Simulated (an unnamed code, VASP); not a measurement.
# Cross-check of Ta3N5 between VASP and the unnamed code

One calculation is typed for both programs; each brings its own data sets and cutoff. How far apart do they land?

Method: plane waves, with VASP 6.6.1 beside it; band structure at r2SCAN, in the unnamed code.

## 1. Set-up

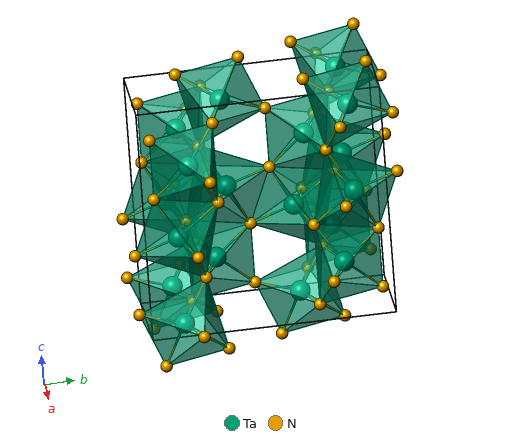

Start, viewed slightly off an axis; tantalum teal, nitrogen orange. This picture shows the conventional cell, with its axes. Some periodic images of atoms are drawn too.

## 2. The unnamed code: band structure, r2SCAN

The unnamed code runs on its default PAW (the set named soft_2) files.

Levels along a path test the potential and the projectors away from the mesh points.

File input.yaml:

```yaml
crystal:
  lattice:
    - [1.9431, -5.1059, 0.0]
    - [1.9431, 5.1059, 0.0]
    - [0.0, 0.0, 10.2624]
  atoms:
    - { symbol: Ta, position: [0.8029, 0.1971, 0.25] }
    - { symbol: Ta, position: [0.1971, 0.8029, 0.75] }
    - { symbol: Ta, position: [0.86545, 0.13455, 0.55906] }
    - { symbol: Ta, position: [0.13455, 0.86545, 0.05906] }
    - { symbol: Ta, position: [0.13455, 0.86545, 0.44094] }
    - { symbol: Ta, position: [0.86545, 0.13455, 0.94094] }
    - { symbol: "N", position: [0.23678, 0.76322, 0.25] }
    - { symbol: "N", position: [0.76322, 0.23678, 0.75] }
    - { symbol: "N", position: [0.95299, 0.04701, 0.11949] }
    - { symbol: "N", position: [0.04701, 0.95299, 0.61949] }
    - { symbol: "N", position: [0.04701, 0.95299, 0.88051] }
    - { symbol: "N", position: [0.95299, 0.04701, 0.38051] }
    - { symbol: "N", position: [0.69138, 0.30862, 0.07378] }
    - { symbol: "N", position: [0.30862, 0.69138, 0.57378] }
    - { symbol: "N", position: [0.30862, 0.69138, 0.92622] }
    - { symbol: "N", position: [0.69138, 0.30862, 0.42622] }
hamiltonian:
  xc: r2scan
  pseudopotentials: { kind: paw }
kpoints:
  mp_grid: { grid: [4, 4, 1] }
  band_path:
    path:
      - [0.0, 0.0, 0.0]
      - [0.12266, 0.12266, 0.0]
      - [0.24532, 0.24532, 0.0]
      - [0.24532, 0.31675, 0.0]
      - [0.08177, 0.43892, 0.0]
      - [0.0, 0.5, 0.0]
      - [0.0, 0.5, 0.21429]
      - [0.0, 0.5, 0.42857]
      - [0.08177, 0.43892, 0.5]
      - [0.20443, 0.34729, 0.5]
      - [0.28621, 0.28621, 0.5]
      - [0.12266, 0.12266, 0.5]
      - [0.0, 0.0, 0.5]
      - [0.0, 0.0, 0.35714]
      - [0.0, 0.0, 0.14286]
      - [-0.07143, 0.07143, 0.0]
      - [-0.28571, 0.28571, 0.0]
      - [-0.5, 0.5, 0.0]
      - [-0.43892, 0.56108, 0.0]
      - [-0.31675, 0.68325, 0.0]
      - [-0.28621, 0.71379, 0.07143]
      - [-0.28621, 0.71379, 0.28571]
      - [-0.28621, 0.71379, 0.5]
      - [-0.37783, 0.62217, 0.5]
      - [-0.46946, 0.53054, 0.5]
      - [-0.5, 0.5, 0.42857]
      - [-0.5, 0.5, 0.14286]
      - [0.0, 0.0, 0.5]
      - [-0.21429, 0.21429, 0.5]
      - [-0.5, 0.5, 0.5]
    npoints: 1
scf:
  occupations: { method: gaussian, width: 0.01 }
  n_extra_bands: 14
output:
  forces: true
  stress: true
  eigenvalues: true
```

Started as:

```console
$ dft run input.yaml --threads 4 --pin off --max-ram 9216MiB --backend cpu --events-out ev --progress --plain --runs-dir out
```

Numbers of over 12 decimals in the logs are rounded to 6 here.

What it wrote:

```text
scf.n_extra_bands = 14 over 64 filled bands (N_el = 128.0): the run solves 78 bands
Engine: dft, aarch64-unknown-linux-gnu
Pseudopotentials: kind: paw
Pseudopotential: Ta, paw, valence charge 13, recommended cutoff 500 eV (meta_gga), Ta.paw
Pseudopotential: N, paw, valence charge 5, recommended cutoff 500 eV (meta_gga), N.paw
Functional definition: r2SCAN
  parameter k0 = 0.174
  parameter k1 = 0.065
  parameter a1 = 4.9479
  exchange = r2scan_x(k0 = k0, k1 = k1, a1 = a1)
  correlation = r2scan_c
Crystal: 16 atoms, lattice volume = 203.632 Å³
Basis set: ecut = 500 eV, 5109 PW (Γ), exchange–correlation on 160×160×300 points (64 copies of the dense FFT grid, shifted against one another)
Bands: 78, of which v1, the nominal top of the filled ones, is band 64 counted from 1 (63 counted from 0)
Symmetry: 8 space group operations
Space group: Cmcm (ITA 63), of the structure as read, at distance tolerance 5.9e-5 Å
k-points: 7 of 16
Non-local potential: Ta, projectors of the file, l = 0: 3, l = 1: 2, l = 2: 2, l = 3: 1
Non-local potential: N, projectors of the file, l = 0: 2, l = 1: 2, l = 2: 1
PAW form: soft (Blöchl's): semilocal exchange-correlation on the pseudo side does not see the compensation charge
PAW frozen core: Ta, regenerated for the run's functional (the file was generated under x = pbe(κ = 0.804, μ = 0.219515), c = pbe(β = 0.066725))
PAW frozen core: N, regenerated for the run's functional (the file was generated under x = pbe(κ = 0.804, μ = 0.219515), c = pbe(β = 0.066725))
PAW one-centre angular grid: Ta, 590 points (default); XC on 160 Gauss nodes
PAW one-centre angular grid: N, 302 points (default); XC on 160 Gauss nodes
Initial density: superposition of atomic densities (neutral atoms: chi_scale 0, normalization atom), corrected by the library's trained network
Initial wavefunctions: pseudopotential atomic-orbital guess
Functional: x = r2scan, c = r2scan; τ floored in thin density (d = 2e-4 eV/Å³)
SCF iter   1: F=—  HF=-63533.994063 eV  |F-HF|=—  |Δ(HF+E_count)|=         —  Δρ=1.33e-2  dr2=4.07e-1  dr2_τ=1.50e0  ethr=1.77e-3  ⟨swp⟩=7.7  Hψ=2119  notcnv=0  defer=21
preconditioner: auto → Resta (q_TF=auto, 2.525 Å⁻¹)  ε∞=6.6  [insulator: Δε(μ)=1.717 eV  Ē_g=9.856 eV  σ=0.010 eV  W_gap=1.00  n_scr=56 (ndim 8)  ℏωp=23.3 eV  f_vac=0.062  D(μ)=0.00/eV (n_scr^D=0)  ε∞_Penn≈6.6]
SCF iter   2: F=—  HF=-63534.212349 eV  |F-HF|=—  |Δ(HF+E_count)|=   2.18e-1  Δρ=6.87e-3  dr2=5.01e-2  dr2_τ=1.49e-2  ethr=3.18e-4  ⟨swp⟩=2.6  Hψ=959  notcnv=0  defer=53
SCF iter   3: F=—  HF=-63534.216613 eV  |F-HF|=—  |Δ(HF+E_count)|=   4.26e-3  Δρ=2.69e-3  dr2=8.84e-3  dr2_τ=1.05e-3  ethr=3.91e-5  ⟨swp⟩=2.9  Hψ=852  notcnv=0  defer=53
SCF iter   4: F=—  HF=-63534.217751 eV  |F-HF|=—  |Δ(HF+E_count)|=   1.14e-3  Δρ=5.60e-4  dr2=5.79e-4  dr2_τ=1.47e-4  ethr=6.91e-6  ⟨swp⟩=2.1  Hψ=770  notcnv=0  defer=53
SCF iter   5: F=—  HF=-63534.217775 eV  |F-HF|=—  |Δ(HF+E_count)|=   2.36e-5  Δρ=1.88e-4  dr2=9.45e-5  dr2_τ=6.86e-6  ethr=4.52e-7  ⟨swp⟩=2.0  Hψ=773  notcnv=0  defer=53
SCF iter   6: F=—  HF=-63534.217668 eV  |F-HF|=—  |Δ(HF+E_count)|=   1.07e-4  Δρ=5.66e-5  dr2=9.40e-6  dr2_τ=7.01e-7  ethr=7.38e-8  ⟨swp⟩=2.0  Hψ=701  notcnv=0  defer=53
SCF iter   7: F=—  HF=-63534.217671 eV  |F-HF|=—  |Δ(HF+E_count)|=   2.88e-6  Δρ=1.51e-5  dr2=7.07e-7  dr2_τ=5.72e-8  ethr=7.34e-9  ⟨swp⟩=2.0  Hψ=731  notcnv=0  defer=53
SCF iter   8: F=—  HF=-63534.217671 eV  |F-HF|=—  |Δ(HF+E_count)|=   3.11e-7  Δρ=6.20e-6  dr2=1.09e-7  dr2_τ=1.65e-8  ethr=7.81e-11  ⟨swp⟩=13.0  Hψ=2745  notcnv=0
SCF iter   9: F=-63534.217671 eV  HF=-63534.217671 eV  |F-HF|=6.02e-9  |Δ(HF+E_count)|=   1.38e-8  Δρ=2.93e-6  dr2=1.93e-8  dr2_τ=2.46e-9  ethr=7.81e-11  ⟨swp⟩=5.0  Hψ=1829  notcnv=0
SCF 1 converged in 9 iterations: F = -63534.217671 eV  dr2 = 1.93e-8
  greatest PAW one-centre occupation: 0.998 electrons in one spin orbital (limit 2), on the Ta atom at site 4 (counted from 0), in its partial waves of l = 0
NSCF: frozen V_eff on 30 k-points
SCF converged after 9 iterations
Free energy (F): -63534.217671 eV
Harris-Foulkes:  -63534.217671 eV  (|F-HF|=6.02e-9)
Internal energy: -63534.217671 eV  (E = F + TS)
E sigma→0 (E₀):  -63534.217671 eV
Fermi energy:    12.513309 eV
--- Per-component energies (eV) ---
  E_band       = -1107.838046
  E_kinetic    = 3507.729060
  E_local      = -7469.432995  (includes V_loc(G=0)·N_el)
  E_nonlocal   = 538.351965
  E_hartree    = 2648.238566
  E_xc         = -1824.680645
  E_vxc        = -2177.126975  (∫ρ·V_xc dr)
  E_paw        = -51826.152392  (= ΣΔE_a)
  E_vpaw       = -918.400729  (= ΣTr[D̂ρ^β])
  E_aug_tail   = 0.000635  (compensation charges beyond the density's cutoff)
  E_vtau       = 114.561360  (kinetic-family band-sum trace: ∫τ·v_τ [+ j·A + Jᵃ·Aᵃ] dr)
  E_ewald      = -9103.438537
  E_core_change = -4.833327  (= ΣΔE_core)
  E_smearing   = -0.000000  (= −TS)
  E_closure    = -0.000000  (closes the sum)
  Σ components = -63534.217671   (vs F -63534.217671, Δ=0.00e0)
--- Forces (eV/Å), atoms counted from 1 ---
  atom   1  Ta    -0.00000000    -0.10195606    -0.00000000
  atom   2  Ta     0.00000000     0.10195606     0.00000000
  atom   3  Ta     0.00000000    -0.36333833     0.23764557
  atom   4  Ta    -0.00000000     0.36333833     0.23764557
  atom   5  Ta    -0.00000000     0.36333833    -0.23764557
  atom   6  Ta     0.00000000    -0.36333833    -0.23764557
  atom   7  N     -0.00000000    -0.11286890     0.00000000
  atom   8  N      0.00000000     0.11286890    -0.00000000
  atom   9  N     -0.00000000    -0.12088020    -0.25057424
  atom  10  N      0.00000000     0.12088020    -0.25057424
  atom  11  N      0.00000000     0.12088020     0.25057424
  atom  12  N     -0.00000000    -0.12088020     0.25057424
  atom  13  N     -0.00000000    -0.05437616    -0.04243123
  atom  14  N      0.00000000     0.05437616    -0.04243123
  atom  15  N      0.00000000     0.05437616     0.04243123
  atom  16  N     -0.00000000    -0.05437616     0.04243123
  max |Σ_I F_I| component: 1.18e-16 eV/Å
--- Stress (GPa, compression-positive) ---
        0.403743      -0.000000      -0.000000
       -0.000000       0.735422       0.000000
       -0.000000       0.000000       2.112660
  P = ⅓ Tr σ = 1.0839 GPa (10.839 kbar)
--- Band table (eV; the first three rows and the last of 7) ---
  k-point 0: bands = [... 60 lower, 10.8891, 11.1834, 11.4259, 11.7200, 13.5406, 13.8321, 14.2211, 14.5568, ... 10 higher]
  k-point 1: bands = [... 60 lower, 10.8025, 10.9692, 11.1068, 11.6292, 14.0457, 14.6484, 14.7944, 14.9762, ... 10 higher]
  k-point 2: bands = [... 60 lower, 10.6377, 10.6825, 11.1577, 11.3362, 13.8464, 13.8920, 14.7287, 15.0490, ... 10 higher]
  k-point 6: bands = [... 60 lower, 10.7406, 10.7759, 10.9223, 11.4138, 13.3066, 13.9438, 14.4380, 15.0595, ... 10 higher]
```

The job ended after 14 s (4 threads of Arm Neoverse V2, shared host; peak memory 1.2 GiB).

(Part 1 of 2 ends here.)

[Lines on the potential files, build, host, timing and source positions are cut from VASP's logs without a mark.]

[Logs are printed without paths, hosts, clocks, repeated set-up lines and the standing remarks that a program may print on its own settings, such as how far it seeks lower states.]

[Hosts, paths, dates, database ids (printed as entryN), source tags and the programs' standing remarks are cut or masked in the printed files.]
